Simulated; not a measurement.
# Relaxation around Si on the P site in KPF₆

Si on the P site in KPF₆, a crystal with space group R3̄: charge state −1, in a supercell of 64 atoms. The atoms were relaxed with PBEsol.

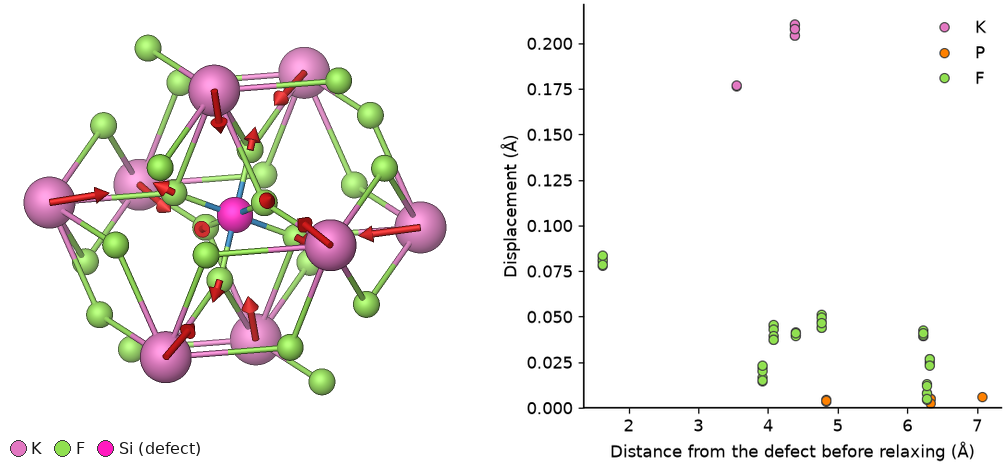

Left: the surroundings of the defect before relaxing, with arrows 7 times as long as the displacements. Right: how far each other atom moves.

The nearest neighbours of the Si atom are six F. Their distance from it grows from 1.63 to 1.71 Å on average. The largest displacement of another atom is 0.21 Å; beyond 4.8 Å, half the shortest distance between a defect and its periodic image, no atom moves by more than 0.05 Å.

Measured cost: 2.5 min on 2 threads of Arm Neoverse V2, shared host (relaxation of atoms, PBEsol, K8SiP7F48, 64 atoms, charge -1, k-mesh 1×1×1, cutoff 420 eV).
